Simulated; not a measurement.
C2H4O2: single-point calculation

- system: C2H4O2
- method: RKS wB97M-V/def2-TZVPPD

The geometry: rigid move from PBE0-D4/def2-TZVP.

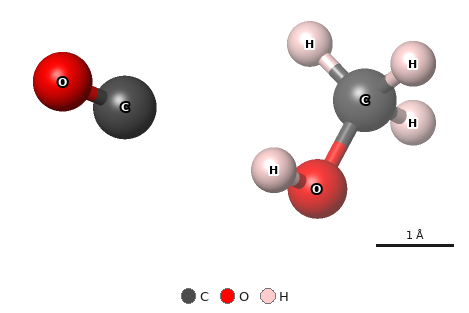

Figure 1. The input geometry (ball-and-stick view, seen at a tilt). Bond lengths as drawn: C–H 1.09 to 1.10 Å, C–O 1.12 to 1.41 Å and H–O 0.96 Å.

### Summary

- outcome: converged
- total energy: −6233.0631 eV
- SCF solution under orbital rotations: stable
- hardware: 4 threads of Intel Xeon, 15 GiB of memory available, shared host
- wall time: 4.5 s (CPU time 16 s)
- peak memory: 0.56 GiB

### Input
```yaml
crystal:
  periodic: [false, false, false]
  atoms:
    - {symbol: C, position_ang: [-0.010958, -0.194866, -1.313882]}
    - {symbol: O, position_ang: [-0.389901, -1.063935, -0.275299]}
    - {symbol: H, position_ang: [-0.280816, -0.675636, -2.255170]}
    - {symbol: H, position_ang: [1.070149, -0.004604, -1.328669]}
    - {symbol: H, position_ang: [-0.532756, 0.769912, -1.265538]}
    - {symbol: H, position_ang: [-0.168948, -0.646772, 0.562331]}
    - {symbol: C, position_ang: [0.156128, 0.780124, 3.011886]}
    - {symbol: O, position_ang: [0.215444, 1.374550, 3.960979]}
basis:
  gaussian: {orbitals: "def2-TZVPPD.json"}
hamiltonian: {xc: {name: wB97M-V}}
```

Launch command:
```bash
dft run in.yaml --threads 4 --pin off --events-out ev --progress --plain --max-ram 9574MiB
```

### Output
```
Functional definition: wB97M-V
  name "wB97M-V"
  cite "Mardirossian & Head-Gordon, J. Chem. Phys. 144, 214110 (2016) doi:10.1063/1.4952647"
  cite "Becke, J. Chem. Phys. 107, 8554 (1997) doi:10.1063/1.475007"
  cite "Vydrov & Van Voorhis, J. Chem. Phys. 133, 244103 (2010) doi:10.1063/1.3521275"
  # Of w^i u^j: cxij and so on, Table III.
  parameter omega = 0.3/bohr
  parameter cx = 0.15
  parameter cx01 = 1.007
  parameter cx10 = 0.259
  parameter css00 = 0.443
  parameter css04 = -1.437
  parameter css10 = -4.535
  parameter css20 = -3.390
  parameter css43 = 4.278
  parameter cos00 = 1.000
  parameter cos10 = 1.358
  parameter cos20 = 2.924
  parameter cos21 = -8.812
  parameter cos60 = -1.390
  parameter cos61 = 9.142
  parameter b = 6.0
  parameter c = 0.01
  gx(w, u) = 1 - cx + cx01*u + cx10*w
  gss(w, u) = css00 + css04*u^4 + css10*w + css20*w^2 + css43*w^4*u^3
  gos(w, u) = cos00 + cos10*w + (cos20 + cos21*u)*w^2 + (cos60 + cos61*u)*w^6
  exchange = spin_sum(e_x_unif_sr(omega)*gx(b97_w, b97_u_x)) + cx*exact_x_sr(omega) + exact_x_lr(omega)
  correlation = spin_sum(e_c_pw_mod_same_spin*gss(b97_w, b97_u_same))
      + integral(e_c_pw_mod_opposite_spin*gos(b97_w_opposite, b97_u_opposite)) + vv10(b, c)
952 factors; their error is unknown
302 factors; integrals over basis functions are off by at most 4.4e-5 eV
mean field evaluation 1: about -6228.4388 eV, gradient 5.2e1 eV
mean field evaluation 2: about -6226.9340 eV, gradient 6.3e1 eV
mean field evaluation 4: about -6233.0498 eV, gradient 2.9e0 eV
mean field evaluation 8: about -6233.0693 eV, gradient 3.2e-2 eV
mean field evaluation 16: about -6233.0631 eV, gradient 4.1e-5 eV
mean field -6233.06308033 eV, -229.0608432804 hartree, gradient 4.1e-5 eV, S^2 0.000000; 0 other end points of the search recorded, 0 dependent functions left out
reference -6233.06314983 eV, -229.0608458344 hartree; 16, 16 occupied and 206, 206 virtual orbitals, 952 factors
Total energy: -6233.06314983 eV, -229.0608458344 hartree
```
